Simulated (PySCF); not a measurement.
# OF₂: geometry, NMR shifts, spin-spin couplings, electronic excitations and core binding energies

Aim: predict the NMR shifts, spin-spin couplings, electronic excitations and core binding energies of OF₂ (`FOF`).

The runs use PySCF 2.14.0, with density-fitted response routines of our own; the level of theory stands in each step. All values are computed, except where a source is named. Atoms count from 0, in the outputs and in this text.

**The experiment to reproduce.**

G. L. Stoychev, PhD thesis, Univ. Bonn 2021 (Stoychev, Auer, Izsak, Neese, JCTC 2018, 14, 619) reports, for the gas: 17O shielding of O1 -493.6 ppm; 19F shielding of F0, F2 -59.7 ppm.

From NIST CCCBDB Release 22 (SRD 101), experimental dipoles, for the gas: dipole moment 0.297 D.

Jolly, The use of core electron binding energies as bench marks for the comparison of valence shell ionization potentials, LBL-11396 (1980); values from Bakke, Chen, Jolly 1980 reports, for the gas: F1s binding energy of F0 695.07 eV.

The runs below are set against these values where they give the same quantity.

**1. The starting structure**

3 atoms, charge 0, multiplicity 1; geometry from: MMFF94s.

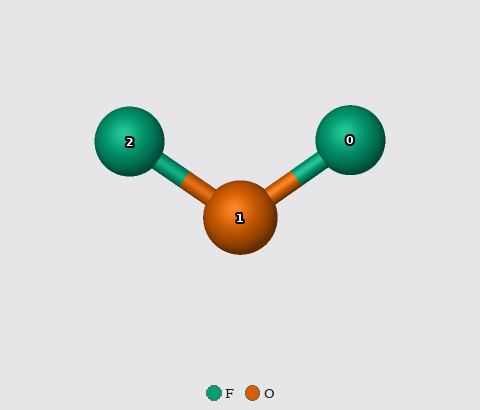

The starting geometry (fluorine teal, oxygen orange), atoms numbered; sticks join atoms by distance.

**2. Optimising the geometry at PBE0-D3(BJ)/def2-SVP**

The job: settings as JSON, then the geometry in Å.

```
{"job": {"xc": "PBE0", "basis": "def2-SVP", "d3": "d3bj", "grid": 1, "kind": "geom"}, "charge": 0, "multiplicity": 1}
F     -1.162690    -0.271379    -0.000000
O     -0.000886     0.538933    -0.000000
F      1.163577    -0.267554     0.000000
```

Started as:

```console
OMP_NUM_THREADS=1 python probes_run.py task.json out
```

The driver reads the jobs from task.json and runs them one after another.

What it wrote:

```text
step   0  E = -274.16559718  max force = 0.029222
step   1  E = -274.16953996  max force = 0.006127
step   2  E = -274.16975914  max force = 0.002680
step   3  E = -274.16981362  max force = 0.000536
step   4  E = -274.16981441  max force = 0.000233
optimisation converged
```

Wall time 2.4 s (1 thread of Arm Neoverse V1, shared host); peak memory 0.24 GiB.

Relaxation path:

```
step  energy from step 0 (eV)  largest force component (eV/Å)
   0                   0.0000                          1.5027
   1                  -0.1073                          0.3151
   2                  -0.1133                          0.1378
   3                  -0.1147                          0.0276
   4                  -0.1148                          0.0120
```

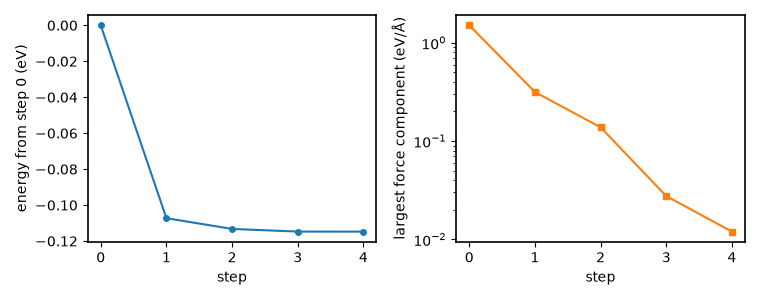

Energy and force, step by step.

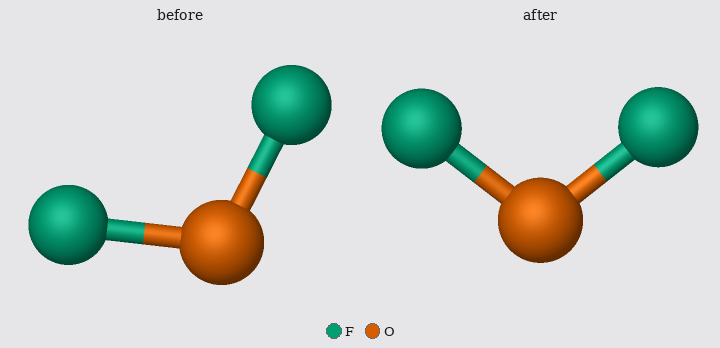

Before and after, at one scale.

Distances of close pairs at the start and the end, largest changes first:

```
 bond  before (Å)  after (Å)  change (Å)
F0–O1       1.416      1.379      -0.038
O1–F2       1.416      1.379      -0.037
```

The end geometry stands in the next job.

| at the end point | value |
| --- | --- |
| point group (found at 0.08 Å tolerance) | C2v |
| rotational constants (GHz, main isotopes) | 62.307, 11.259, 9.536 |
| dipole moment (D) | 0.22 |

**3. Shielding tensors: PBE0/pcSseg-1**

The job: settings as JSON, then the geometry in Å.

```
{"job": {"kind": "nmr", "xc": "PBE0", "basis": "pcSseg-1"}, "charge": 0, "multiplicity": 1}
F     -1.093230     0.257069    -0.000000
O      0.264053     0.500531     0.000000
F      0.829177    -0.757599     0.000000
```

With the program's defaults for keys left out, this is: GIAO PBE0/pcSseg-1 NMR shielding, non-relativistic, gas phase.

What it wrote:

```text
coarse grid: 3264 points
cycle   1  E = -274.2828673569  dE =  2.929e-01  |g| = 5.619e-01  |ddm| = 1.598e+00
cycle   2  E = -274.1527154447  dE =  1.302e-01  |g| = 1.079e+00  |ddm| = 6.321e-01
cycle   3  E = -274.3307776873  dE = -1.781e-01  |g| = 1.072e-01  |ddm| = 4.590e-01
cycle   4  E = -274.3324490692  dE = -1.671e-03  |g| = 2.035e-02  |ddm| = 5.494e-02
cycle   5  E = -274.3324997600  dE = -5.069e-05  |g| = 4.994e-03  |ddm| = 9.637e-03
cycle   6  E = -274.3325036880  dE = -3.928e-06  |g| = 2.571e-04  |ddm| = 2.795e-03
final grid: 34416 points
cycle   7  E = -274.3706704236  dE = -4.525e-06  |g| = 5.017e-03  |ddm| = 6.670e-03
cycle   8  E = -274.3706576064  dE =  1.282e-05  |g| = 1.028e-02  |ddm| = 6.354e-03
cycle   9  E = -274.3706743410  dE = -1.673e-05  |g| = 5.832e-04  |ddm| = 4.337e-03
cycle  10  E = -274.3706743836  dE = -4.256e-08  |g| = 7.665e-05  |ddm| = 2.723e-04
cycle  11  E = -274.3706743845  dE = -9.500e-10  |g| = 2.166e-05  |ddm| = 3.935e-05
converged SCF energy = -274.3706743845

GIAO shielding tensors (ppm)
atom      isotropic    diamagn.    paramagn.     s11        s22        s33       span
  0 F        5.219     465.800    -460.582   -438.039     95.889    357.806    795.844
  1 O     -466.635     372.752    -839.387   -556.218   -469.147   -374.539    181.679
  2 F        4.969     465.801    -460.832   -438.890     95.724    358.073    796.964
```

Wall time 1.8 s (1 thread of Arm Neoverse V1, shared host); peak memory 0.27 GiB.

Shifts follow as δ = σ(reference) − σ, with reference shieldings (ppm) from runs at the same level and on the same kind of geometry: 19F CFCl3 177.2, 17O H2O 334.6. The references are single molecules in the gas phase, so shifts against H2O, NH3, PH3, H3PO4 or CFCl3 are not on the usual liquid scales and can be off by tens of ppm. Atoms listed in one row are averaged.

```
 atoms           environment  σ (ppm)  δ (ppm)    measured
F0, F2  fluorine bonded to O      5.1    172.2   -59.7 (σ)
    O1  oxygen bonded to 2 F   -466.6    801.2  -493.6 (σ)
```

Sources of the measured values: gas; G. L. Stoychev, PhD thesis, Univ. Bonn 2021 (Stoychev, Auer, Izsak, Neese, JCTC 2018, 14, 619). (σ) marks an absolute shielding.

Charges from the same density, by scheme (e):

| atoms | Mulliken | IAO | Hirshfeld | ESP fit |
| --- | --- | --- | --- | --- |
| F0, F2 | -0.11 | -0.09 | -0.04 | -0.03 |
| O1 | 0.22 | 0.18 | 0.09 | 0.07 |

Mulliken charges:

```
atom  value (e)
  F0      -0.11
  O1       0.22
  F2      -0.11
```

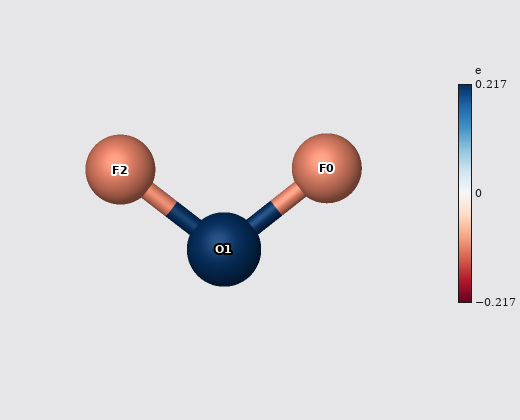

Mulliken charges, as colours on the atoms.

Mayer bond orders: F0–O1 0.94, O1–F2 0.94.

The fields below are evaluated on a grid from the run's orbitals.

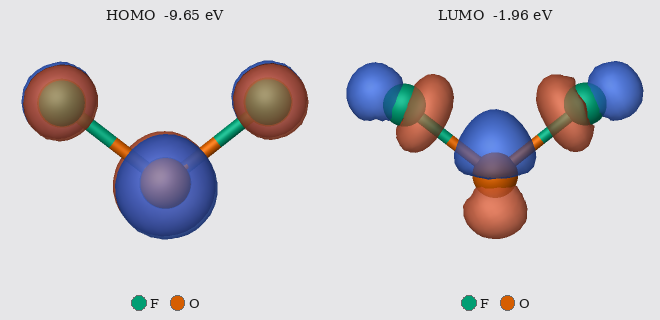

PBE0/pcSseg-1 orbitals near the gap, drawn at the value that encloses 70 % of each; the two colours are the two signs.

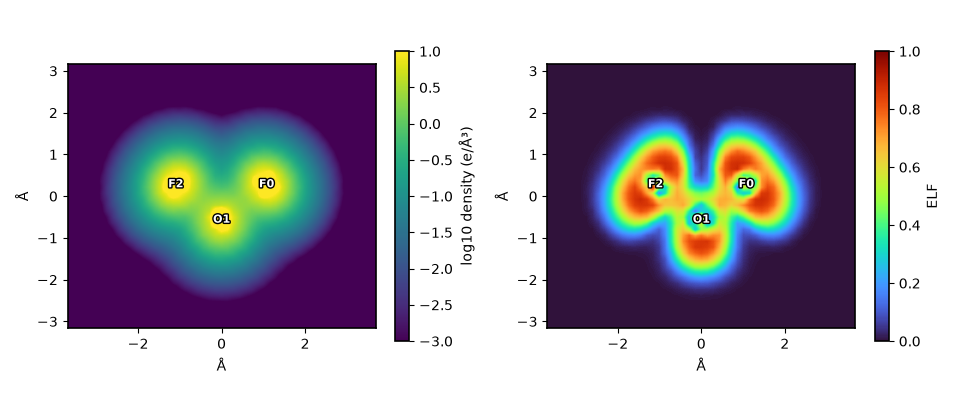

Density (left) and ELF (right) in a plane through or near 3 of the atoms.

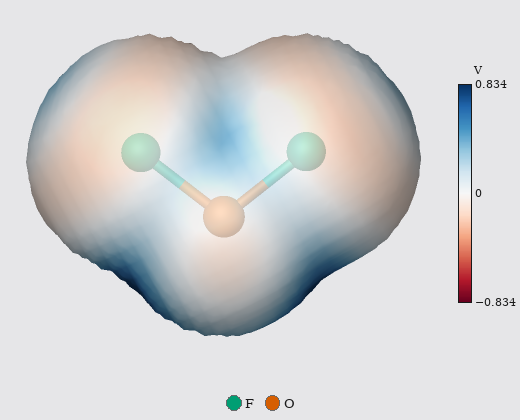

The potential that a unit positive charge feels on the 0.002 e/bohr³ surface, from the 1st to the 99th percentile, from -0.20 V near F0 to 0.83 V near O1.

**4. J couplings: B3LYP/pcJ-1**

The job: settings as JSON, then the geometry in Å.

```
{"job": {"kind": "j", "xc": "B3LYP", "basis": "pcJ-1"}, "charge": 0, "multiplicity": 1}
F     -1.093230     0.257069    -0.000000
O      0.264053     0.500531     0.000000
F      0.829177    -0.757599     0.000000
```

Method: B3LYP/pcJ-1 indirect spin-spin coupling, non-relativistic, gas phase.

What it wrote:

```text
coarse grid: 3264 points
cycle   1  E = -274.5743836952  dE =  2.845e-01  |g| = 5.704e-01  |ddm| = 1.578e+00
cycle   2  E = -274.4208739366  dE =  1.535e-01  |g| = 1.162e+00  |ddm| = 6.382e-01
cycle   3  E = -274.6197742392  dE = -1.989e-01  |g| = 1.252e-01  |ddm| = 4.812e-01
cycle   4  E = -274.6219878077  dE = -2.214e-03  |g| = 2.049e-02  |ddm| = 6.258e-02
cycle   5  E = -274.6220361161  dE = -4.831e-05  |g| = 6.065e-03  |ddm| = 9.254e-03
cycle   6  E = -274.6220412804  dE = -5.164e-06  |g| = 2.924e-04  |ddm| = 3.222e-03
final grid: 34416 points
cycle   7  E = -274.6560785646  dE = -9.819e-05  |g| = 2.968e-03  |ddm| = 4.112e-03
cycle   8  E = -274.6560772844  dE =  1.280e-06  |g| = 3.592e-03  |ddm| = 2.560e-03
cycle   9  E = -274.6560789055  dE = -1.621e-06  |g| = 1.693e-03  |ddm| = 2.128e-03
cycle  10  E = -274.6560793183  dE = -4.128e-07  |g| = 2.276e-04  |ddm| = 6.546e-04
cycle  11  E = -274.6560793249  dE = -6.621e-09  |g| = 3.512e-05  |ddm| = 1.167e-04
cycle  12  E = -274.6560793250  dE = -8.981e-11  |g| = 2.389e-05  |ddm| = 2.470e-05
converged SCF energy = -274.6560793250

Indirect spin-spin couplings (Hz)
  i      j    bonds     total        FC       PSO       DSO        SD
  0 F    1 O    1   -240.331   181.979  -242.953    -0.441  -178.916
  0 F    2 F    2   1782.485    37.149  1098.518    -1.074   647.893
  1 O    2 F    1   -241.724   181.627  -243.579    -0.441  -179.331
```

It took 1.7 s on 1 thread of Arm Neoverse V1, shared host; peak memory 0.3 GiB.

A choice of the couplings up to four bonds, sorted by the number of bonds, with means over like pairs; isotopes 19F, 17O:

```
 pair  bonds  J (Hz)  Fermi contact (Hz)  measured size
F0–O1      1  -241.0               181.8          300.0
F0–F2      2  1782.5                37.1              –
```

Measured values: Faber and Sauer, Theor. Chem. Acc. 2018, 137, 35.

Quadrupole couplings from the field gradients of the same density:

```csv
atom,isotope,eQq/h (MHz),η
O1,17O,29.0,0.35
```

[end of part 1 of 2]
